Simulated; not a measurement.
# Formation energy and levels of the substitutional impurity Si_Ga in Ga2O3 (C2/m), part 2 of 2

Aim: at which Fermi levels does Si_Ga in Ga2O3 (C2/m) change its charge? The model is a cell of 120 host atoms with 1 Ga taken out and 1 Si put in.

Place-levels on r2SCAN runs: charge-transition levels and formation energies with image-charge correction and potential alignment at the atomic sites; PAW set soft_1.

So far: The structure; The runs of each charge state; place-levels, r2SCAN.

### 3. place-levels, r2SCAN (continued)

Levels between the charges placed, in eV above the valence top:

|  | gap (eV) | (+1/0) | (0/−1) |
| --- | --- | --- | --- |
| r2SCAN | 3.04 | 3.05 | 3.04 |

Corrections by state:

| charge | moment (μB) | image terms and alignment (eV) | band filling (eV) | ε used | over the lowest of its charge, as the program ranks them, band filling apart (eV) |
| --- | --- | --- | --- | --- | --- |
| +1 | 0.0 | 0.103 | - | principal values (10.78, 10.83, 13.86) | 0.000 |
| 0 | 1.0 | 0.000 | -0.606 | - | 0.000 |
| −1 | 0.0 | 0.101 | -1.429 | principal values (10.78, 10.83, 13.86) | 0.000 |
| −1 | 2.0 | 0.100 | - | principal values (10.78, 10.83, 13.86) | 0.944 |

The charged structures listed were also run neutral, and place-levels reads from each pair, by the potential or the spins, how wide the charge is by which they differ; that can be the carrier of either run.

| charge | rms radius (Å) | spread where it is widest against the cell (Å) | wide from (Å) | reading |
| --- | --- | --- | --- | --- |
| +1 | 8.7 | 4.40 | 1.58 | wide |
| −1 | 8.7 | 5.75 | 2.06 | wide |

The neutral runs of these pairs need not share the spin of the lowest neutral state, and very wide values only mean spread over the cell.

From the program's caveats on the states, each cut to its opening words:

- charge +1, −1 (2 μB): it parts from the run at its places by a charge that spreads by about 4.4 Å along one vector (1.6 Å or more is wide), by its potential at epsilon [4.07, 4.18, [...]
- charge +1, 0 (1 μB): its displacements don't fall off away from the defect: farther atoms stand 0.012 Å off the host's places
- charge 0 (1 μB): a band-filling correction moves a carrier to the host's band edge, which changes its energy by -0.606 eV
- charge 0 (1 μB): its moments are held at its close (magnetization.spin_locking), by a field of 0.066 eV a Bohr magneton, and its energy and levels are of the state that this [...]
- charge 0 (1 μB), −1 (2 μB): flagged: stability check not made
- charge −1: it parts from the run at its places by a charge that spreads by about 5.7 Å along one vector (2.1 Å or more is wide), by its potential at epsilon [4.07, 4.18, [...]
- charge −1: a band-filling correction moves a carrier to the host's band edge, which changes its energy by -1.429 eV
- charge −1: its alignment with the host at atomic sites is doubtful: the mean over the far sites moves by -0.0691 eV from their farther parts to their nearer, more than [...]
- charge −1: its displacements don't fall off away from the defect: farther atoms stand 0.013 Å off the host's places
- charge −1 (2 μB): its alignment with the host at atomic sites is doubtful: the mean over the far sites moves by -0.0687 eV from their farther parts to their nearer, more than [...]
- charge −1 (2 μB): its moments are held at its close (magnetization.spin_locking), by a field of 0.543 eV a Bohr magneton, and its energy and levels are of the state that this [...]

The host's formation energy from the elements is -2.085 eV per atom; it sets how far the chemical potentials can move.

Limit set by the element alone; other compounds of these elements are not counted. Chemical potentials from the elements' reference states: Ga 0.00 eV, O -3.48 eV, Si 0.00 eV. Formation energies (Ga-rich), with the Fermi level at the valence top and at the conduction bottom (gap 3.04 eV):

| charge | at valence top (eV) | at conduction bottom (eV) | correction included (eV) |
| --- | --- | --- | --- |
| +1 | -4.48 | -1.45 | 0.10 |
| 0 | -1.44 | -1.44 | -0.61 |
| −1 | 1.61 | -1.43 | -1.33 |

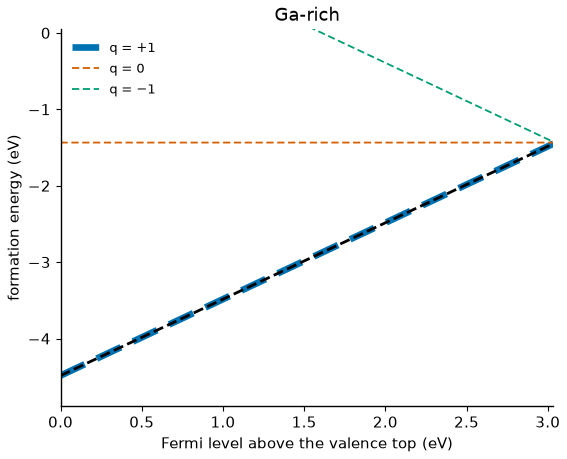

Formation energy against Fermi level; the thick line follows the lowest charge state.

Limit set by the element alone; other compounds of these elements are not counted. Chemical potentials from the elements' reference states: O 0.00 eV, Ga -5.21 eV, Si 0.00 eV. Formation energies (O-rich), with the Fermi level at the valence top and at the conduction bottom (gap 3.04 eV):

| charge | at valence top (eV) | at conduction bottom (eV) | correction included (eV) |
| --- | --- | --- | --- |
| +1 | -9.70 | -6.66 | 0.10 |
| 0 | -6.65 | -6.65 | -0.61 |
| −1 | -3.60 | -6.64 | -1.33 |

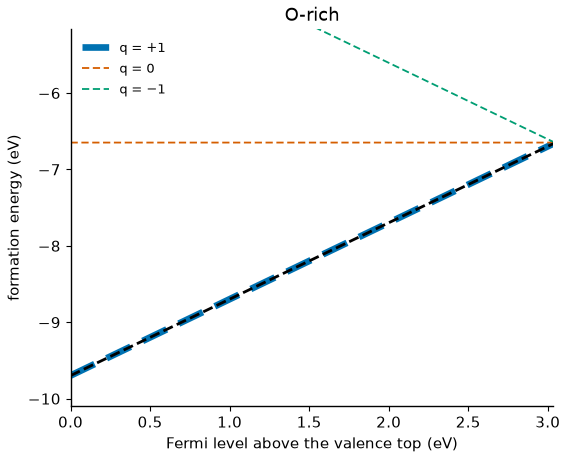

Formation energy against Fermi level; the thick line follows the lowest charge state.

### 4. Effect of the sampling

The relaxations' own energies give the levels at their sampling, for comparison.

The input, levels.relax_mesh.yaml:

```yaml
host:
  run: host.relax.run
  levels_from: { run: edges.relax.run }
states: [qm1.relax.run, q0_M1.relax.run, qp1.relax.run, qm1_M2.relax.run]
chemical_potentials:
  Ga:
    energy: -3790.270342
    dataset: <sha256 of the dataset>
  Si:
    energy: -639.06578
    dataset: <sha256 of the dataset>
```

The run is started by

```console
dft place-levels levels.relax_mesh.yaml -- --threads 32 --pin off --max-ram 56524MiB --backend cuda --max-vram 78GiB
```

Output:

```text
[...]
formation energy of charge +1: -4.485 eV with the Fermi level at the valence edge
formation energy of charge 0: -1.435 eV with the Fermi level at the valence edge
formation energy of charge -1: +1.608 eV with the Fermi level at the valence edge
  edges by r2scan of host.levels_from (edges.relax.run), its mesh sampled to repeats of 27.35 Å (the valence edge +0.047 eV and the conduction edge -0.872 eV from those of the host's own run), gap 3.035 eV; the host is sampled to repeats of 14.77 Å
[... the lines on each state left out ...]
```

Elapsed: 0.18 s, on 32 threads of Arm Neoverse V2, shared host.

Levels between neighbouring charges, in eV above the valence top:

|  | gap (eV) | (+1/0) | (0/−1) |
| --- | --- | --- | --- |
| one point at (¼, ¼, ¼) | 3.04 | 3.05 | 3.04 |
| a 2×2×2 shifted mesh | 3.04 | 3.05 | 3.04 |

Going from one point at (¼, ¼, ¼) to a 2×2×2 shifted mesh moves formation energies against the elements by up to 0.00 eV; band-filling terms, which differ between samplings, are in these energies.

### 5. Summary of results

| Property | Result |
| --- | --- |
| gap of the host | 3.04 eV (r2SCAN) |
| level (plus 1/0) | 3.05 eV above the valence top, past the conduction bottom, not a change between lowest states (3.66 eV above the valence top without the band-filling term) |
| level (0/minus 1) | 3.04 eV above the valence top, past the conduction bottom, not a change between lowest states (3.87 eV above the valence top without the band-filling term) |
| lowest of the charges placed, just above the valence top (0.02 eV) | +1 |
| lowest of the charges placed, just below the conduction bottom (0.02 eV) | +1 |
| lowest formation energy at mid-gap of the charges run, Ga-rich | -2.97 eV |
| lowest formation energy at mid-gap of the charges run, O-rich | -8.18 eV |

**Reading.** Of the charges placed (−1, 0 and +1), +1 is the lowest from 0.02 eV above the valence top to 0.02 eV below the conduction bottom, a gap of 3.04 eV. Charges above +1 were not placed, so these runs say nothing of levels that involve them. States placed: +1 at 0 μB; 0 at 1 μB; −1 at 0 μB and 2 μB. Other spin states or structures, where not listed, weren't placed. The program finds carriers beyond a band edge of the host and adds a band-filling term at charge −1 (-1.43 eV) and 0 (-0.61 eV); steps to such a charge show no bound level, and a defect level inside a band would be read the same way. Si is taken at its element; compounds, which aren't counted here, bound the chemical potentials and would shift these formation energies. The lowest formation energy (Ga-rich and O-rich) is negative across the gap, so the defect would form by itself: these chemical potentials lie beyond what competing compounds allow, or the host is unstable against it. Going from one point at (¼, ¼, ¼) to a 2×2×2 shifted mesh moves formation energies against the elements by up to 0.00 eV; band-filling terms, which differ between samplings, are in these energies. The program doubts the alignment of potentials for at least one state, a sign that the cell is small. Keep in mind: r2SCAN makes the gap too small and tends to spread out bound carriers; where a gas molecule sets a chemical potential or the host's formation energy, its binding is uncorrected.

Comparison with the measured values:

| quantity | measured | r2SCAN |
| --- | --- | --- |
| band gap (least gap of the host; the measured gap is an optical one, which needn't be the least gap) (eV) | 4.54 | 3.04 (-1.50 eV) |

Measured values from arxiv:1511.02601 (2015).

**Verdict.** The band gap is off by -1.50 eV: a clear miss. Local and semilocal functionals usually give gaps below the measured ones. An optical gap can lie under the band gap by the exciton's binding. Zero-point and thermal motion shift the measured gap.

[Logs are printed without paths, hosts, clocks, repeated set-up lines and the standing remarks that a program may print on its own settings, such as how far it seeks lower states.]

[Hosts, paths, dates, database ids (printed as entryN), source tags and the programs' standing remarks are cut or masked in the printed files.]

[Where a table of states has a column of steps, it counts the stored structures, which are thinned; the runs took as many ionic steps or more.]

[A defect's name tells the site on which it was built; relaxed atoms can leave that site.]

[For some hosts the program warned that the k-mesh of the response run may be too coarse for force constants and the static dielectric constant; such warnings are not shown here.]
